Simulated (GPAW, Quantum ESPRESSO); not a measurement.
**Near-edge structure at the K K edge of KAgF3 (Cmmm)**

What does one-electron theory with a core hole give for the K K edge of KAgF3 (Cmmm)?

Main program and level: GPAW 26.7.0; X-ray absorption from dipole matrix elements to empty bands, plane-wave PAW LDA.

## (1) The starting structure

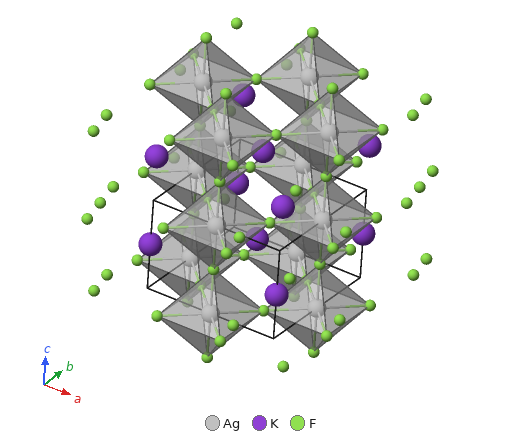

Start, viewed from a free direction; silver light grey, potassium purple, fluorine green. 1×1×2 cells are drawn. This picture shows the conventional cell, with its axes. Some periodic images of atoms are drawn too.

Structure file:

```cif
data_structure
_symmetry_space_group_name_H-M 'P 1'
_symmetry_Int_Tables_number 1
_cell_length_a 4.4040
_cell_length_b 4.4040
_cell_length_c 4.1500
_cell_angle_alpha 90.000
_cell_angle_beta 90.000
_cell_angle_gamma 90.773
_cell_volume 80.48
loop_
_atom_site_label
_atom_site_type_symbol
_atom_site_fract_x
_atom_site_fract_y
_atom_site_fract_z
_atom_site_occupancy
Ag1 Ag 0.50000 0.50000 0.00000 1
K2 K 0.00000 0.00000 0.50000 1
F3 F 0.50000 0.50000 0.50000 1
F4 F 0.00000 0.50000 0.00000 1
F5 F 0.50000 0.00000 0.00000 1
```

## (2) The field without a hole

A plain self-consistent run shows whether there is a gap, which decides the set-up of the core-hole run.

File scf.py:

```python
import numpy as np
from ase import Atoms
from ase.parallel import parprint, paropen
from gpaw import GPAW, PW, FermiDirac, Mixer, MixerDif, setup_paths
from gpaw.test import gen
setup_paths.insert(0, '.')
gen('K', name='nch1s', xcname='LDA', corehole=(1, 0, 0), write_xml=True)
from gpaw.mpi import world
world.barrier()

atoms = Atoms('AgKF3',
    cell=[[3.093, -3.135, 0],
     [3.093, 3.135, 0],
     [0, 0, 4.15]],
    scaled_positions=[[0.5, 0.5, 0],
     [0, 0, 0.5],
     [0.5, 0.5, 0.5],
     [0, 0.5, 0],
     [0.5, 0, 0]],
    pbc=True)
atoms.calc = calc = GPAW(legacy_gpaw=True, mode=PW(500, force_complex_dtype=True), xc='LDA', setups={1: 'nch1s'},
    kpts={'size': (6, 6, 6), 'gamma': True}, occupations=FermiDirac(0.05),
    charge=0, mixer=Mixer(0.1, 5, 50), maxiter=150,
    convergence={'density': 0.0001, 'eigenstates': 1e-6}, txt='scf.txt')
energy = atoms.get_potential_energy() + calc.get_reference_energy()
ef = calc.get_fermi_level()
out = dict(energy=energy, fermi=ef, forces=atoms.get_forces().tolist())
parprint(f'all-electron energy {energy:.4f} eV, Fermi level {ef:.4f} eV')
ev = np.array([[calc.get_eigenvalues(k, s) for k in range(len(calc.get_ibz_k_points()))] for s in range(calc.get_number_of_spins())])
out['homo'], out['lumo'], out['counts'] = ev[ev < ef].max(), ev[ev > ef].min(), sorted(set((ev < ef).sum((0, 2)).tolist()))
out['filled'] = (ev[:, 0] < ef).sum(1).tolist()
import json
with paropen('out.json', 'w') as f:
    json.dump(out, f)
```

Launch:

```sh
> OMP_NUM_THREADS=1 mpirun -n 4 gpaw python scf.py
```

Numbers of over 12 decimals in the logs are rounded to 6 here.

Output:

```text
Input parameters:
  convergence: {density: 0.0001,
                eigenstates: 1e-06}
  kpts: {gamma: True,
         size: (6, 6, 6)}
  maxiter: 150
  mixer: {backend: pulay,
          beta: 0.1,
          method: separate,
          nmaxold: 5,
          weight: 50}
  mode: {ecut: 500.0,
         force_complex_dtype: True,
         name: pw}
  occupations: {fixmagmom: False,
                name: fermi-dirac,
                width: 0.05}
  setups: {1: nch1s}

Initialize ...

[... PAW data sets ...]

Reference energy: -168902.078615  # eV

Spin-paired calculation

[... convergence settings ...]
Symmetries present (total): 8
  [... symmetry matrices ...]

216 k-points: 6 x 6 x 6 Monkhorst-Pack grid + [1/12,1/12,1/12]
52 k-points in the irreducible part of the Brillouin zone
       k-points in crystal coordinates                weights
   0:     0.00000000    0.00000000    0.00000000          1/216
   1:     0.00000000    0.00000000    0.16666667          2/216
   2:     0.00000000    0.00000000    0.33333333          2/216
   3:     0.00000000    0.00000000    0.50000000          1/216
   4:     0.16666667   -0.16666667    0.00000000          2/216
   5:     0.16666667   -0.16666667    0.16666667          4/216
   6:     0.16666667   -0.16666667    0.33333333          4/216
   7:     0.16666667   -0.16666667    0.50000000          2/216
   8:     0.16666667    0.00000000    0.00000000          4/216
   9:     0.16666667    0.00000000    0.16666667          8/216
          ...
  51:     0.50000000    0.50000000    0.50000000          1/216

Wave functions: Plane wave expansion
  Cutoff energy: 500.000 eV
  Number of coefficients (min, max): 2015, 2084
  Pulay-stress correction: 0.000000 eV/Ang^3 (de/decut=0.000000)
  Using FFTW library
  Wavefunction extrapolation:
    Improved wavefunction reuse through dual PAW basis

Occupation numbers: Fermi-Dirac:
  width: 0.0500  # eV

Eigensolver
   Davidson(niter=2)

Densities:
  Coarse grid: 24*24*24 grid
  Fine grid: 48*48*48 grid
  Total Charge: 0.000000

Density mixing:
  Method: separate
  Backend: pulay
  Linear mixing parameter: 0.1
  old densities: 5
  Width of damping distribution: 1.1
  Damping of long wavelength oscillations: 50

[... Hamiltonian set-up ...]
Number of atoms: 5
Number of atomic orbitals: 29
Number of bands in calculation: 29
Number of valence electrons: 47
Bands to converge: occupied

... initialized

Initializing position-dependent things.

Density initialized from atomic densities
Creating initial wave functions:
  29 bands from LCAO basis set

        K      F

            F
               Ag
           F

Atomic positions and initial magnetic moments

Positions:
   0 Ag     3.093000    0.000000    0.000000    ( 0.0000,  0.0000,  0.0000)
   1 K      0.000000    0.000000    2.075000    ( 0.0000,  0.0000,  0.0000)
   2 F      3.093000    0.000000    2.075000    ( 0.0000,  0.0000,  0.0000)
   3 F      1.546500    1.567500    0.000000    ( 0.0000,  0.0000,  0.0000)
   4 F      1.546500   -1.567500    0.000000    ( 0.0000,  0.0000,  0.0000)

Unit cell:
           periodic     x           y           z      points  spacing
  1. axis:    yes    3.093000   -3.135000    0.000000    24     0.1835
  2. axis:    yes    3.093000    3.135000    0.000000    24     0.1835
  3. axis:    yes    0.000000    0.000000    4.150000    24     0.1729

  Lengths:   4.403961   4.403961   4.150000
  Angles:   90.000000  90.000000  90.772764

Effective grid spacing dv^(1/3) = 0.1799

iter:   1   -23.358320
iter:   2   -22.136783   -1.39  -1.34
iter:   3   -21.129479   -1.01  -1.42
iter:   4   -21.069095   -2.70  -1.60
iter:   5   -21.003658   -2.53  -1.76
iter:   6   -21.004644   -2.73  -2.64
iter:   7   -21.000293c  -3.19  -2.61
iter:   8   -20.999812c  -3.88  -3.01
iter:   9   -20.999694c  -4.48  -3.00
iter:  10   -20.999702c  -5.54  -3.46
iter:  11   -20.999667c  -5.90  -3.58
iter:  12   -20.999679c  -6.74c -3.72
iter:  13   -20.999666c  -6.82c -3.82
iter:  14   -20.999652c  -7.05c -3.92
iter:  15   -20.999649c  -7.59c -3.99
iter:  16   -20.999650c  -6.80c -4.22c

Converged after 16 iterations.

Dipole moment: (0.000000, -0.000000, -0.000000) |e|*Ang

Energy contributions relative to reference atoms: (reference = -168902.078615)

Kinetic:        +15.574049
Potential:      -15.895336
External:        +0.000000
XC:             -20.638835
Entropy (-ST):   -0.011276
Local:           -0.033890
SIC:             +0.000000
--------------------------
Free energy:    -21.005288
Extrapolated:   -20.999650

Showing only first 2 kpts
 Kpt  Band  Eigenvalues  Occupancy
  0    21     -0.99344    2.00000
  0    22     -0.55644    2.00000
  0    23     -0.52471    2.00000
  0    24      4.52783    0.00000

  1    21     -0.56608    2.00000
  1    22     -0.52295    2.00000
  1    23      0.18145    2.00000
  1    24      5.02788    0.00000

Fermi level: 1.95852

No gap
No difference between direct/indirect transitions

Forces in eV/Ang:
  0 Ag    0.00000    0.00000    0.00000
  1 K    -0.00000    0.00000    0.00000
  2 F     0.00000    0.00000    0.00000
  3 F     0.00000    0.00000    0.00000
  4 F    -0.00000    0.00000    0.00000
Scalar-relativistic atomic LDA calculation for K (Potassium, Z=19)
Core hole in 1s state (1s occupation: 2.0)
600 radial gridpoints.
|------------------------------------------------|
|------------------------------------------------|
[... the atom generator's iteration count ...]

Energy contributions:
-------------------------
Kinetic:     +603.629459
XC:           -31.781403
Potential:  -1172.356607
-------------------------
Total:       -600.508551

state      eigenvalue         ekin         rmax
-----------------------------------------------
1s^2.0 :  -129.023652   173.465960        0.053
2s^2.0 :   -12.943555    28.374506        0.319
2p^6.0 :   -10.290743    27.445434        0.263
3s^2.0 :    -1.292727     5.171372        1.076
3p^6.0 :    -0.692304     4.089400        1.153
4s^1.0 :    -0.089213     0.396780        4.027
-----------------------------------------------
(units: Bohr and Hartree)

Generating PAW setup
Kinetic energy of the core from tauc = 570.654399
Cutoffs:
rc(s)=2.120
rc(p)=2.090
rc(d)=1.770
rc(vbar)=2.070
rc(comp)=2.090
rc(nct)=2.120

Kinetic energy of the core states: 568.353535
Charge: 0.0
Core electrons: 10.0
Valence electrons: 9.0
Pseudo-core charge: 0.000523
Shape function alpha=2.289
Pseudo-electron charge 7.262086
state    eigenvalue         norm
--------------------------------
3s(2) :    -1.292727     0.968078
4s(1) :    -0.089213     0.996153
3p(6) :    -0.692304     0.721542
*p    :     0.307696
*d    :     0.000000
--------------------------------

Diagonalizing with gridspacing h=0.050

state   all-electron     PAW
-------------------------------
3s:      -1.292727    -1.293301
3p:      -0.692304    -0.693571
*d:                    0.006385
*f:                    0.053587
-------------------------------
all-electron energy -168923.0783 eV, Fermi level 1.9585 eV
```

The job ended after 19 s (4 MPI ranks of Arm Neoverse V1, shared host; peak memory 0.2 GiB; 77 s of CPU time).

The mesh shows no gap, so the system is treated as a metal and the core electron is put at the Fermi level (neutral cell).

## (3) Spectrum without a core hole, K atom 2

Without a hole the spectrum is the empty density of states of the right symmetry on the absorber, weighted by matrix elements. It needs only the small cell and serves as the baseline. The data set with a hole of occupation 0 only carries the core orbital.

The absorber has 8 F at 3.03 Å, 2 F at 3.09 Å and 2 F at 3.13 Å (distorted cuboctahedral, site symmetry mmm).

File xas.py:

```python
import numpy as np
from ase import Atoms
from ase.parallel import parprint, paropen
from gpaw import GPAW, PW, FermiDirac, Mixer, MixerDif, setup_paths
from gpaw.test import gen
setup_paths.insert(0, '.')
gen('K', name='nch1s', xcname='LDA', corehole=(1, 0, 0), write_xml=True)
from gpaw.mpi import world
world.barrier()

atoms = Atoms('AgKF3',
    cell=[[3.093, -3.135, 0],
     [3.093, 3.135, 0],
     [0, 0, 4.15]],
    scaled_positions=[[0.5, 0.5, 0],
     [0, 0, 0.5],
     [0.5, 0.5, 0.5],
     [0, 0.5, 0],
     [0.5, 0, 0]],
    pbc=True)
atoms.calc = calc = GPAW(legacy_gpaw=True, mode=PW(500, force_complex_dtype=True), xc='LDA', setups={1: 'nch1s'},
    kpts={'size': (8, 8, 8), 'gamma': True}, occupations=FermiDirac(0.1),
    charge=0, mixer=Mixer(0.1, 5, 50), maxiter=150,
    convergence={'density': 0.0001, 'eigenstates': 1e-6}, txt='scf.txt')
energy = atoms.get_potential_energy() + calc.get_reference_energy()
ef = calc.get_fermi_level()
out = dict(energy=energy, fermi=ef, forces=atoms.get_forces().tolist())
parprint(f'all-electron energy {energy:.4f} eV, Fermi level {ef:.4f} eV')
ev = np.array([[calc.get_eigenvalues(k, s) for k in range(len(calc.get_ibz_k_points()))] for s in range(calc.get_number_of_spins())])
out['homo'], out['lumo'], out['counts'] = ev[ev < ef].max(), ev[ev > ef].min(), sorted(set((ev < ef).sum((0, 2)).tolist()))
out['filled'] = (ev[:, 0] < ef).sum(1).tolist()

from ase.units import Ha
from gpaw.xas import dipole_matrix_elements
nb = int(calc.get_number_of_electrons() / 2) + 51
top, nb = nb, nb + 8 + nb // 12
nscf = calc.fixed_density(kpts={'size': (6, 6, 7), 'gamma': True}, nbands=nb,
    convergence={'bands': top, 'eigenstates': 1e-5}, maxiter=60, txt='nscf.txt')
cell = atoms.cell.array
ops = [cell.T @ U.T @ np.linalg.inv(cell.T) for U in nscf.wfs.kd.symmetry.op_scc]
E = np.arange(-25, 34, 0.1)
fwhm = np.interp(E, [4, 25], [0.9, 3.5])
Y, X, zero, highest = 0, 0, 1e9, 1e9
for spin in range(nscf.get_number_of_spins()):
    wfs = nscf.wfs
    A = dipole_matrix_elements(wfs.setups[1])
    eps = np.zeros((wfs.kd.nibzkpts, nb))
    d = np.zeros((3, A.shape[1], wfs.kd.nibzkpts, nb), complex)
    for kpt in wfs.kpt_u:
        if kpt.s == spin and 1 in kpt.P_ani:
            eps[kpt.k] = kpt.eps_n * Ha
            d[:, :, kpt.k] = (kpt.weight * wfs.nspins / 2) ** 0.5 * np.inner(A, kpt.P_ani[1])
    world.sum(eps)
    world.sum(d)
    T = np.einsum('amkn,bmkn->abkn', d, d.conj()).real
    T = sum(np.einsum('ai,ijkn,bj->abkn', R, T, R) for R in ops) / len(ops)
    empty = eps > ef
    zero, highest = min(zero, eps[empty].min()), min(highest, eps[:, top - 1].min())
    lines = [(eps, T, empty)] if spin == 0 else lines + [(eps, T, empty)]
for eps, T, empty in lines:
    f = np.einsum('aakn->akn', T).reshape(3, -1)
    x = eps.ravel() - zero
    w = np.interp(x, E, fwhm) / 2.35482
    g = np.exp(-0.5 * ((E[:, None] - x) / w) ** 2) / (w * (2 * np.pi) ** 0.5)
    Y = Y + (f * empty.ravel()) @ g.T
    X = X + (f * ~empty.ravel()) @ g.T
out.update(E=E.round(2).tolist(), xas=Y.tolist(), xes=X.tolist(), zero=zero, valid=highest - zero, nk=len(eps), nb=nb)
for i in range(0, len(E), 10):
    parprint(f'{E[i]:7.2f}', *(f'{v:10.3e}' for v in Y[:, i]))
import json
with paropen('out.json', 'w') as f:
    json.dump(out, f)
```

Launch:

```sh
> OMP_NUM_THREADS=1 mpirun -n 4 gpaw python xas.py
```

Output:

```text
Input parameters:
  convergence: {density: 0.0001,
                eigenstates: 1e-06}
  kpts: {gamma: True,
         size: (8, 8, 8)}
  maxiter: 150
  mixer: {backend: pulay,
          beta: 0.1,
          method: separate,
          nmaxold: 5,
          weight: 50}
  mode: {ecut: 500.0,
         force_complex_dtype: True,
         name: pw}
  occupations: {fixmagmom: False,
                name: fermi-dirac,
[...]
*p    :     0.307696
*d    :     0.000000
--------------------------------

Diagonalizing with gridspacing h=0.050

state   all-electron     PAW
-------------------------------
3s:      -1.292727    -1.293301
3p:      -0.692304    -0.693571
*d:                    0.006385
*f:                    0.053587
-------------------------------
all-electron energy -168923.0749 eV, Fermi level 1.8985 eV
[...]
32.00  2.017e-06  2.067e-06  1.901e-06
  33.00  2.004e-06  1.982e-06  1.906e-06
[key lines of the parts left out:]
Converged after 16 iterations.
Dipole moment: (0.000000, -0.000000, -0.000000) |e|*Ang
Free energy:    -21.018478
Fermi level: 1.89847
```

Elapsed: 69 s, on 4 MPI ranks; peak memory 0.33 GiB.

The K K spectrum, K atom 2, no core hole (energy from the lowest empty level; intensity scaled to a mean of 1 over the first 20 eV; polarised curves are means over the symmetry-equivalent atoms):

```
E (eV)  isotropic  ε ∥ x  ε ∥ y  ε ∥ z
  -2.0       0.00   0.00   0.00   0.00
  -0.5       0.00   0.00   0.00   0.00
   1.0       0.00   0.00   0.00   0.00
   2.5       0.01   0.01   0.01   0.01
   4.0       0.15   0.15   0.15   0.13
   5.5       0.45   0.46   0.44   0.46
   7.0       0.83   0.77   0.78   0.93
   8.5       0.82   0.73   0.78   0.96
  10.0       1.43   1.58   1.64   1.08
  11.5       2.74   3.07   3.12   2.04
  13.0       2.85   2.68   2.56   3.32
  14.5       1.47   1.22   1.15   2.06
  16.0       0.69   0.67   0.63   0.76
  17.5       0.65   0.74   0.75   0.45
  19.0       1.03   1.08   1.08   0.94
  20.5       1.11   1.10   1.05   1.17
  22.0       0.97   0.97   0.96   0.98
  23.5       0.99   0.97   1.01   1.00
  25.0       0.99   0.92   0.97   1.09
  26.5       0.86   0.81   0.86   0.92
  28.0       0.90   0.92   1.00   0.79
  29.5       1.36   1.40   1.53   1.17
  31.0       2.01   2.04   2.15   1.84
```

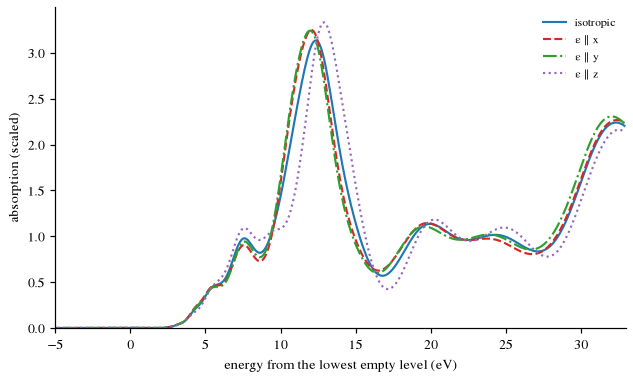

The K K edge, K atom 2, no core hole: main maxima at 7.6, 12.3 and 20.0 eV.

Main maxima below 30 eV (height): 7.6 eV (0.98), 12.3 eV (3.13) and 20.0 eV (1.13). A K edge sees empty p states on the absorber.

The same matrix elements for filled bands give the K K emission of K atom 2 (ground-state approximation; energy from the lowest empty level, largest value 1):

```
E (eV)  emission
 -24.0      0.00
 -22.5      0.00
 -21.0      0.00
 -19.5      0.00
 -18.0      0.00
 -16.5      0.00
 -15.0      0.00
 -13.5      0.00
 -12.0      1.00
 -10.5      0.00
  -9.0      0.00
  -7.5      0.00
  -6.0      0.00
  -4.5      0.01
  -3.0      0.00
  -1.5      0.00
   0.0      0.00
   1.5      0.00
   3.0      0.00
```

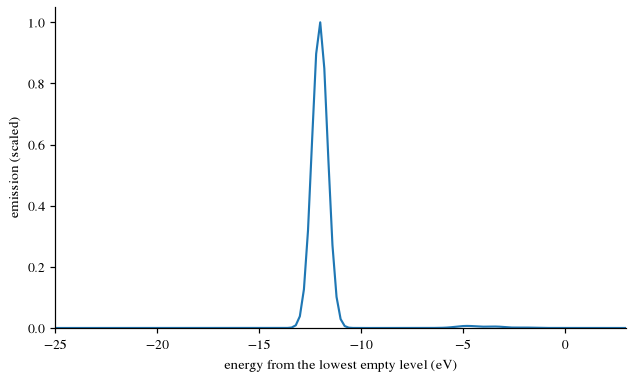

X-ray emission from the filled bands.

Emission maxima: -12.0 eV (1.00).

## (4) Reference energy of the supercell

The photon energy needs a difference of total energies, so the cell and mesh of the coming hole run are first run without a hole.

scf.py, as its differences from that of step 2:

```diff
@@ -10,14 +10,19 @@
 
-atoms = Atoms('AgKF3',
-    cell=[[3.093, -3.135, 0],
-     [3.093, 3.135, 0],
-     [0, 0, 4.15]],
-    scaled_positions=[[0.5, 0.5, 0],
-     [0, 0, 0.5],
-     [0.5, 0.5, 0.5],
-     [0, 0.5, 0],
-     [0.5, 0, 0]],
+atoms = Atoms('Ag2K2F6',
+    cell=[[3.093, -3.135, 4.15],
+     [3.093, 3.135, 4.15],
+     [-3.093, -3.135, 4.15]],
+    scaled_positions=[[0.5, 0, 0.5],
+     [0.5, 0.5, 0],
+     [0, 0.25, 0.25],
+     [0, 0.75, 0.75],
+     [0.5, 0.25, 0.75],
+     [0.5, 0.75, 0.25],
+     [0, 0.25, 0.75],
+     [0, 0.75, 0.25],
+     [0.5, 0.75, 0.75],
+     [0.5, 0.25, 0.25]],
     pbc=True)
-atoms.calc = calc = GPAW(legacy_gpaw=True, mode=PW(500, force_complex_dtype=True), xc='LDA', setups={1: 'nch1s'},
-    kpts={'size': (6, 6, 6), 'gamma': True}, occupations=FermiDirac(0.05),
+atoms.calc = calc = GPAW(legacy_gpaw=True, mode=PW(500, force_complex_dtype=True), xc='LDA', setups={2: 'nch1s'},
+    kpts={'size': (5, 5, 5), 'gamma': True}, occupations=FermiDirac(0.1),
     charge=0, mixer=Mixer(0.1, 5, 50), maxiter=150,
```

Launch:

```sh
> OMP_NUM_THREADS=1 mpirun -n 4 gpaw python scf.py
```

Output:

```text
Input parameters:
  convergence: {density: 0.0001,
                eigenstates: 1e-06}
  kpts: {gamma: True,
         size: (5, 5, 5)}
  maxiter: 150
  mixer: {backend: pulay,
          beta: 0.1,
          method: separate,
          nmaxold: 5,
          weight: 50}
  mode: {ecut: 500.0,
         force_complex_dtype: True,
         name: pw}
  occupations: {fixmagmom: False,
                name: fermi-dirac,
[...]
3s(2) :    -1.292727     0.968078
4s(1) :    -0.089213     0.996153
3p(6) :    -0.692304     0.721542
*p    :     0.307696
*d    :     0.000000
--------------------------------

Diagonalizing with gridspacing h=0.050

state   all-electron     PAW
-------------------------------
3s:      -1.292727    -1.293301
3p:      -0.692304    -0.693571
*d:                    0.006385
*f:                    0.053587
-------------------------------
all-electron energy -337846.1477 eV, Fermi level 1.8743 eV
[key lines of the parts left out:]
Converged after 16 iterations.
Dipole moment: (0.000000, 0.000000, 0.000000) |e|*Ang
Free energy:    -42.036628
Fermi level: 1.87430
```

It took 40 s on 4 MPI ranks; peak memory 0.28 GiB; 2.6 min of CPU time.

Reference energy: -337846.148 eV with the cores included.

(Continued in part 2 of 2.)

[Banner, clock and machine lines of the logs are left out without a mark of their own.]

[Logs are printed without paths, hosts, clocks, repeated set-up lines and the standing remarks that a program may print on its own settings, such as how far it seeks lower states.]

[Hosts, paths, dates, database ids (printed as entryN), source tags and the programs' standing remarks are cut or masked in the printed files.]

[Lists of maxima count a maximum above −3 eV only where it reaches 4 % of the highest in the window and stands out from its surroundings by 2 % of it (1.5 % where it reaches 55 %); shoulders and weaker maxima are passed over, and of the rest the first, up to two pre-edge ones and the few strongest are named.]

[This study's Quantum ESPRESSO runs used version 7.5.]
